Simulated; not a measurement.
# KAgF3 (Cmmm): how robust is the cRPA U?

Wanted: the sensitivity and cost of U and J for KAgF3 (Cmmm).

Program: an electronic-structure code. Level of theory: constrained RPA on LDA, plane waves, PAW. Results are calculated unless marked as measured.

## Step 1: The structure

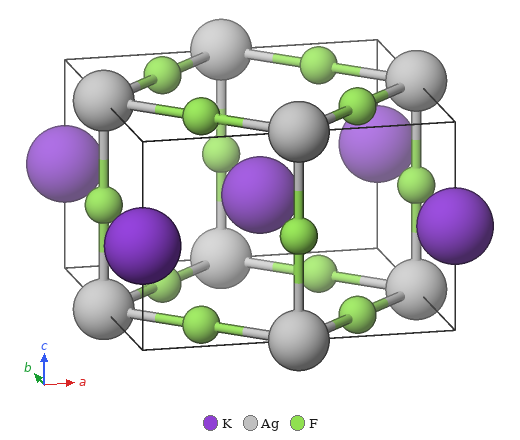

The starting structure, seen slightly off an axis (potassium purple, silver light grey, fluorine green). This picture shows the conventional cell, with its axes. Some periodic images of atoms are drawn too.

The cell and positions come from the Crystallography Open Database and are kept as given unless a step says otherwise. The default PAW set here is soft_2. Its files were made with PBE.

## Step 2: Base: Ag d + anion p, bands v14 to v1, 4×4×4 mesh, medium accuracy

Constrained RPA screens the interaction with every transition except those inside the target bands, which a later many-body model would treat itself.

Input file input.yaml:

```yaml
crystal:
  lattice:
    - [0.0, 0.02969848, -4.40386103]
    - [0.0, -4.40386103, 0.02969848]
    - [-4.15, 0.0, 0.0]
  atoms:
    - { symbol: K, position: [0.0, 0.0, 0.5] }
    - { symbol: Ag, position: [0.5, 0.5, 0.0] }
    - { symbol: F, position: [0.5, 0.0, 0.0] }
    - { symbol: F, position: [0.0, 0.5, 0.0] }
    - { symbol: F, position: [0.5, 0.5, 0.5] }
kpoints:
  mp_grid: { grid: [8, 8, 8] }
hamiltonian:
  xc: lda
scf:
  occupations: { method: gaussian, width: 0.08 }
  n_extra_bands: 19
  max_iter: 150
output:
  crpa:
    kmesh: [4, 4, 4]
    target_bands: [v14, v1]
    projections: [{ species: Ag, l: d, shell: 4 }, { species: F, l: p, shell: 2 }]
  local_orbitals:
    kmesh: [8, 8, 8]
    orbitals: [{ species: Ag, l: d, shell: 4 }, { species: F, l: p, shell: 2 }]
    window: { bands: [v14, v1] }
    seedname: lo
```

Run with:

```console
$ dft run input.yaml --threads 4 --pin off --max-ram 9216MiB --backend cpu --events-out ev --progress --plain --runs-dir out
```

Numbers of over 12 decimals in the logs are rounded to 6 here.

The program printed:

```text
scf.n_extra_bands = 19 over 25 filled bands (N_el = 49.0): the run solves 44 bands
Engine: dft, aarch64-unknown-linux-gnu
Pseudopotentials: kind: paw
Pseudopotential: K, paw, valence charge 9, recommended cutoff 420 eV (normal), K.paw
Pseudopotential: Ag, paw, valence charge 19, recommended cutoff 420 eV (normal), Ag.paw
Pseudopotential: F, paw, valence charge 7, recommended cutoff 420 eV (normal), F.paw
Functional definition: SPW92
  exchange = slater_x
  correlation = pw_c
Crystal: 5 atoms, lattice volume = 80.481 Å³
Basis set: ecut = 420 eV, 1585 PW (Γ)
Bands: 44, of which v1, the nominal top of the filled ones, is band 25 counted from 1 (24 counted from 0)
Symmetry: 8 space group operations
Space group: Cmmm (ITA 65), of the structure as read, at distance tolerance 4.3e-5 Å
k-points: 105 of 512
Non-local potential: K, projectors of the file, l = 0: 3, l = 1: 2, l = 2: 2
Non-local potential: Ag, projectors of the file, l = 0: 3, l = 1: 2, l = 2: 2, l = 3: 1
Non-local potential: F, projectors of the file, l = 0: 2, l = 1: 2, l = 2: 1
PAW form: soft (Blöchl's): semilocal exchange-correlation on the pseudo side does not see the compensation charge
PAW frozen core: K, regenerated for the run's functional, and the local potential with it (the file was generated under x = pbe(κ = 0.804, μ = 0.219515), c = pbe(β = 0.066725))
PAW frozen core: Ag, regenerated for the run's functional, and the local potential with it (the file was generated under x = pbe(κ = 0.804, μ = 0.219515), c = pbe(β = 0.066725))
PAW frozen core: F, regenerated for the run's functional, and the local potential with it (the file was generated under x = pbe(κ = 0.804, μ = 0.219515), c = pbe(β = 0.066725))
PAW one-centre angular grid: K, 110 points (default); XC on 64 Gauss nodes
PAW one-centre angular grid: Ag, 590 points (default); XC on 64 Gauss nodes
PAW one-centre angular grid: F, 110 points (default); XC on 64 Gauss nodes
Initial density: superposition of atomic densities (neutral atoms: chi_scale 0, normalization atom), corrected by the library's trained network
Initial wavefunctions: pseudopotential atomic-orbital guess
Functional: x = slater, c = lda
SCF iter   1: F=—  HF=-11336.434690 eV  |F-HF|=—  |Δ(HF+E_count)|=         —  Δρ=1.85e-2  dr2=1.95e-1  ethr=1.77e-3  ⟨swp⟩=5.7  Hψ=20674  notcnv=0  defer=736
preconditioner: auto → LDOS  [insulator: Δε(μ)=0.128 eV  Ē_g=21.020 eV  σ=0.080 eV  W_gap=0.53  n_scr=18 (ndim 8)  ℏωp=26.5 eV  f_vac=0.142  D(μ)=1.83/eV (n_scr^D=8)  ε∞_Penn≈2.6  β→1.0]
SCF iter   2: F=—  HF=-11336.468477 eV  |F-HF|=—  |Δ(HF+E_count)|=   3.38e-2  Δρ=2.47e-2  dr2=2.82e-1  ethr=3.97e-4  ⟨swp⟩=2.0  Hψ=8671  notcnv=0  defer=1306
[...]
Harris-Foulkes:  -11336.373353 eV  (|F-HF|=4.87e-8)
Internal energy: -11336.367763 eV  (E = F + TS)
E sigma→0 (E₀):  -11336.370558 eV
Entropy (-TS):   -0.005590 eV (-1.118 meV/atom)
Fermi energy:    4.984045 eV
--- Per-component energies (eV) ---
  E_band       = -611.857369
  E_kinetic    = 1389.928311
  E_local      = -5840.784575  (includes V_loc(G=0)·N_el)
  E_nonlocal   = 331.499277
  E_hartree    = 2423.504863
  E_xc         = -547.681650
  E_vxc        = -697.157227  (∫ρ·V_xc dr)
  E_paw        = -5074.138999  (= ΣΔE_a)
  E_vpaw       = -642.356932  (= ΣTr[D̂ρ^β])
  E_aug_tail   = 0.006203  (compensation charges beyond the density's cutoff)
  E_ewald      = -4020.023255
  E_core_change = 1.322063  (= ΣΔE_core)
  E_smearing   = -0.005590  (= −TS)
  E_closure    = -0.000000  (closes the sum)
  Σ components = -11336.373353   (vs F -11336.373353, Δ=0.00e0)
--- Band table (eV; the first three rows and the last of 105) ---
  k-point 0: bands = [... 21 lower, 2.0643, 2.0874, 2.5560, 2.5819, 7.6725, 11.9820, 12.1729, 13.5823, ... 15 higher]
  k-point 1: bands = [... 21 lower, 2.3970, 2.4029, 2.5571, 3.0799, 7.9587, 12.1131, 12.2908, 13.5846, ... 15 higher]
  k-point 2: bands = [... 21 lower, 2.5593, 2.8667, 2.8726, 3.7632, 8.7432, 12.2412, 12.5853, 13.7744, ... 15 higher]
  k-point 104: bands = [... 21 lower, 3.5346, 3.5411, 5.5303, 5.9795, 11.8387, 11.8983, 11.9127, 13.9493, ... 15 higher]
--- cRPA (band scheme, projected local orbitals): target bands 12..25 (1-based), 14 Wannier function(s), 4×4×4 mesh, 50 bands' worth read of 55 solved, ecut_chi 136.0 eV, v(q+G=0) probe_charge, pair densities all_electron ---
  χ-basis size per q: N_G = 279..296
  window electrons = 27.0000, filled by tetrahedron_uncorrected; constrained ε̄⁻¹(q = 0, 0) head = 0.459392; min gauge Gram eig = 0.7857
  Kanamori averages over each shell's own Wannier functions (sites counted from 0, functions from 1):
  Each shell's averages of U are screened by what lies outside the whole window alone: parameters of one model of all the shells.
    Site 1, 4D, 5 of 5 d orbitals (Wannier functions 1, 2, 3, 4, 5; wannier90's mr 1, 2, 3, 4, 5):
      screened: U = 9.2237 eV, U' = 8.0397 eV, J = 0.5893 eV
      screened, to within: U = 2.4e-2 eV, U' = 2.4e-2 eV, J = 8.1e-4 eV
      bare: V = 19.4567 eV, V' = 17.9449 eV, J = 0.7515 eV
    Site 2, 2P, 3 of 3 p orbitals (Wannier functions 6, 7, 8; wannier90's mr 1, 2, 3):
      screened: U = 9.6127 eV, U' = 7.9004 eV, J = 0.8491 eV
      screened, to within: U = 2.3e-2 eV, U' = 2.3e-2 eV, J = 1.2e-3 eV
      bare: V = 22.2933 eV, V' = 20.1539 eV, J = 1.0627 eV
    Site 3, 2P, 3 of 3 p orbitals (Wannier functions 9, 10, 11; wannier90's mr 1, 2, 3):
      screened: U = 9.6127 eV, U' = 7.9004 eV, J = 0.8491 eV
      screened, to within: U = 2.3e-2 eV, U' = 2.3e-2 eV, J = 1.2e-3 eV
      bare: V = 22.2933 eV, V' = 20.1539 eV, J = 1.0627 eV
    Site 4, 2P, 3 of 3 p orbitals (Wannier functions 12, 13, 14; wannier90's mr 1, 2, 3):
      screened: U = 9.7618 eV, U' = 8.0315 eV, J = 0.8573 eV
      screened, to within: U = 2.2e-2 eV, U' = 2.2e-2 eV, J = 1.3e-3 eV
      bare: V = 22.4412 eV, V' = 20.2813 eV, J = 1.0721 eV
  Hermiticity witness max|P − P†| over intra, direct and exchange elements: 7.11e-15 eV (screened), 3.55e-15 eV (bare)
  Reality witness max|Im| over intra, direct and exchange elements: 6.26e-10 eV (screened), 1.25e-9 eV (bare)
[key lines of the parts left out:]
SCF converged after 8 iterations
Free energy (F): -11336.373353 eV
```

Elapsed: 24 min, on 4 threads of Arm Neoverse N1, shared host; peak memory 0.77 GiB; 1.6 h of CPU time.

Numbers from this step:

```yaml
u: 9.224 eV
u_prime_inter_orbital: 8.040 eV
j: 0.5893 eV
bare_v: 19.46 eV
bare_j: 0.7515 eV
stated_bound_on_u: 0.02365 eV
u_over_bare_v: 0.4741
electrons_in_the_window: 27.00
head_of_the_constrained_inverse_dielectric_matrix: 0.4594
least_eigenvalue_of_the_projection_s_overlap: 0.7857
target_functions: 14
bands_in_the_sums: 50
r_m_s_miss_of_the_model_bands: 5.52e-5 eV
width_of_the_target_bands: 7.994 eV
weight_of_the_projected_orbitals_in_the_window: 0.9747
```

On the Ag d shell, screening brings the on-site interaction from 19.5 eV down to U = 9.22 eV.

## Step 3: Changed: 2×2×4 mesh

input.yaml, the sections that differ from step 2:

```yaml
output:
  crpa:
    kmesh: [2, 2, 4]
    target_bands: [v14, v1]
    projections: [{ species: Ag, l: d, shell: 4 }, { species: F, l: p, shell: 2 }]
# crystal, kpoints, hamiltonian, scf: as in step 2
```

The program printed:

```text
[...]
Crystal: 5 atoms, lattice volume = 80.481 Å³
Basis set: ecut = 420 eV, 1585 PW (Γ)
Bands: 44, of which v1, the nominal top of the filled ones, is band 25 counted from 1 (24 counted from 0)
[... 1 set-up line as in the run before ...]
[...]
k-points: 105 of 512
[...]
SCF iter   1: F=—  HF=-11336.434690 eV  |F-HF|=—  |Δ(HF+E_count)|=         —  Δρ=1.85e-2  dr2=1.95e-1  ethr=1.77e-3  ⟨swp⟩=5.7  Hψ=20674  notcnv=0  defer=736
[...]
SCF iter   8: F=-11336.373353 eV  HF=-11336.373353 eV  |F-HF|=4.87e-8  |Δ(HF+E_count)|=   2.33e-7  Δρ=9.56e-6  dr2=6.05e-8  ethr=2.04e-10  ⟨swp⟩=9.7  Hψ=24156  notcnv=0
SCF 1 converged in 8 iterations: F = -11336.373353 eV  dr2 = 6.05e-8
[...]
NSCF: frozen V_eff on 9 k-points
[...]
cRPA screening: q 1/16
cRPA screening: q 2/16
cRPA screening: q 4/16 (q-point 3)
cRPA screening: q 5/16
cRPA screening: q 7/16 (q-point 6)
[...]
χ-basis size per q: N_G = 279..296
[...]
screened: U = 9.2861 eV, U' = 8.1032 eV, J = 0.5887 eV
      screened, to within: U = 3.8e-2 eV, U' = 3.8e-2 eV, J = 8.3e-4 eV
      bare: V = 19.4693 eV, V' = 17.9587 eV, J = 0.7510 eV
    Site 2, 2P, 3 of 3 p orbitals (Wannier functions 6, 7, 8; wannier90's mr 1, 2, 3):
      screened: U = 9.7539 eV, U' = 8.0407 eV, J = 0.8486 eV
      screened, to within: U = 3.1e-2 eV, U' = 3.1e-2 eV, J = 1.3e-3 eV
      bare: V = 22.3090 eV, V' = 20.1697 eV, J = 1.0618 eV
    Site 3, 2P, 3 of 3 p orbitals (Wannier functions 9, 10, 11; wannier90's mr 1, 2, 3):
      screened: U = 9.7539 eV, U' = 8.0407 eV, J = 0.8486 eV
      screened, to within: U = 3.1e-2 eV, U' = 3.1e-2 eV, J = 1.3e-3 eV
      bare: V = 22.3090 eV, V' = 20.1697 eV, J = 1.0618 eV
    Site 4, 2P, 3 of 3 p orbitals (Wannier functions 12, 13, 14; wannier90's mr 1, 2, 3):
      screened: U = 9.7910 eV, U' = 8.0595 eV, J = 0.8579 eV
      screened, to within: U = 3.3e-2 eV, U' = 3.3e-2 eV, J = 1.3e-3 eV
      bare: V = 22.4719 eV, V' = 20.3108 eV, J = 1.0727 eV
[...]
[key lines of the parts left out:]
SCF converged after 8 iterations
Free energy (F): -11336.373353 eV
Fermi energy:    4.984045 eV
```

Run time: 2.4 min. Hardware: 4 threads; peak memory 0.67 GiB; 9.1 min of CPU time.

Numbers from this step:

| Property | Result |
| --- | --- |
| U | 9.286 eV |
| U prime (inter-orbital) | 8.103 eV |
| J | 0.5887 eV |
| bare V | 19.47 eV |
| bare J | 0.7510 eV |
| stated bound on U | 0.03712 eV |
| U over bare V | 0.4770 |
| electrons in the window | 27.00 |
| head of the constrained inverse dielectric matrix | 0.4723 |
| least eigenvalue of the projection's overlap | 0.7857 |
| target functions | 14 |
| bands in the sums | 50 |
| width of the target bands | 7.994 eV |
| weight of the projected orbitals in the window | 0.9747 |

On the Ag d shell, screening brings the on-site interaction from 19.5 eV down to U = 9.29 eV.

## Step 4: Changed: 2×2×2 mesh

input.yaml: that of step 3 with these lines changed.

```diff
@@ -21,3 +21,3 @@
   crpa:
-    kmesh: [2, 2, 4]
+    kmesh: [2, 2, 2]
     target_bands: [v14, v1]
```

The program printed:

```text
[...]
Crystal: 5 atoms, lattice volume = 80.481 Å³
Basis set: ecut = 420 eV, 1585 PW (Γ)
Bands: 44, of which v1, the nominal top of the filled ones, is band 25 counted from 1 (24 counted from 0)
[... 1 set-up line as in the run before ...]
[...]
k-points: 105 of 512
[...]
screened: U = 9.7460 eV, U' = 8.0316 eV, J = 0.8492 eV
      screened, to within: U = 2.9e-2 eV, U' = 2.9e-2 eV, J = 1.3e-3 eV
      bare: V = 22.3496 eV, V' = 20.2090 eV, J = 1.0624 eV
    Site 4, 2P, 3 of 3 p orbitals (Wannier functions 12, 13, 14; wannier90's mr 1, 2, 3):
      screened: U = 9.9432 eV, U' = 8.2101 eV, J = 0.8574 eV
      screened, to within: U = 2.7e-2 eV, U' = 2.7e-2 eV, J = 1.4e-3 eV
      bare: V = 22.4934 eV, V' = 20.3322 eV, J = 1.0715 eV
[...]
[key lines of the parts left out:]
SCF converged after 8 iterations
Free energy (F): -11336.373353 eV
Fermi energy:    4.984045 eV
```

It took 60 s on 4 threads; peak memory 0.66 GiB; 3.7 min of CPU time.

Numbers from this step:

```yaml
u: 9.310 eV
u_prime_inter_orbital: 8.128 eV
j: 0.5885 eV
bare_v: 19.49 eV
bare_j: 0.7506 eV
stated_bound_on_u: 0.03225 eV
u_over_bare_v: 0.4776
electrons_in_the_window: 27.00
head_of_the_constrained_inverse_dielectric_matrix: 0.4733
least_eigenvalue_of_the_projection_s_overlap: 0.7857
target_functions: 14
bands_in_the_sums: 50
width_of_the_target_bands: 7.994 eV
weight_of_the_projected_orbitals_in_the_window: 0.9747
```

On the Ag d shell, screening brings the on-site interaction from 19.5 eV down to U = 9.31 eV.

## Step 5: Changed: one k-point

input.yaml: that of step 4 with these lines changed.

```diff
@@ -21,3 +21,3 @@
   crpa:
-    kmesh: [2, 2, 2]
+    kmesh: [1, 1, 1]
     target_bands: [v14, v1]
```

The program printed:

```text
[...]
Crystal: 5 atoms, lattice volume = 80.481 Å³
Basis set: ecut = 420 eV, 1585 PW (Γ)
Bands: 44, of which v1, the nominal top of the filled ones, is band 25 counted from 1 (24 counted from 0)
[... 1 set-up line as in the run before ...]
[...]
k-points: 105 of 512
[...]
screened: U = 9.5073 eV, U' = 7.7221 eV, J = 0.8842 eV
      screened, to within: U = 2.2e-2 eV, U' = 2.2e-2 eV, J = 1.7e-3 eV
      bare: V = 23.2084 eV, V' = 21.0014 eV, J = 1.0904 eV
    Site 4, 2P, 3 of 3 p orbitals (Wannier functions 12, 13, 14; wannier90's mr 1, 2, 3):
      screened: U = 9.6801 eV, U' = 7.8869 eV, J = 0.8936 eV
      screened, to within: U = 2.3e-2 eV, U' = 2.3e-2 eV, J = 1.7e-3 eV
      bare: V = 23.3323 eV, V' = 21.1146 eV, J = 1.1008 eV
[...]
[key lines of the parts left out:]
SCF converged after 8 iterations
Free energy (F): -11336.373353 eV
Fermi energy:    4.984045 eV
```

Run time: 13 s. Hardware: 4 threads; peak memory 0.62 GiB; 47 s of CPU time.

The run ended normally, though the input holds a fault or crude settings.

The fault put into this input: one k-point. It printed U = 8.51 eV, which is no property of the model meant.

## Step 6: Side by side

Times are wall times on 4 threads of Arm Neoverse N1, shared host, good to a factor of about two.

| run | bare V (eV) | U (eV) | J (eV) | bound on U (eV) | width (eV) | time |
| --- | --- | --- | --- | --- | --- | --- |
| target window | 19.46 | 9.224 | 0.589 | 0.0237 | 7.99 | 24 min |
| 2×2×4 mesh | 19.47 | 9.286 | 0.589 | 0.0371 | 7.99 | 2.4 min |
| 2×2×2 mesh | 19.49 | 9.310 | 0.588 | 0.0323 | 7.99 | 60 s |

## Step 7: Results

| Item | Value |
| --- | --- |
| target window | U 9.22 eV, J 0.59 eV |
| 2×2×4 mesh | U 9.29 eV, J 0.59 eV |
| 2×2×2 mesh | U 9.31 eV, J 0.59 eV |

2×2×4 mesh moves U by +0.06 eV at 0.098 times the time. 2×2×2 mesh moves U by +0.09 eV at 0.041 times the time. The printed bound covers the solver alone, not the mesh, and no denser mesh than the base was run. The parent state is non-magnetic and the interaction static (zero frequency); U depends on the window and the orbitals, so it belongs to this model alone. A window that holds the anion p bands defines a model with explicit ligands; its U belongs to that model and is not the U of DFT+U.

[Paths, hosts, dates, memory and timing lines, banners, echoed tables and standing remarks are left out of the program output.]

[Logs are printed without paths, hosts, clocks, repeated set-up lines and the standing remarks that a program may print on its own settings, such as how far it seeks lower states.]

[Runs of the session that timed out or met a known fault of the program may be left out.]

[Hosts, paths, dates, database ids (printed as entryN), source tags and the programs' standing remarks are cut or masked in the printed files.]
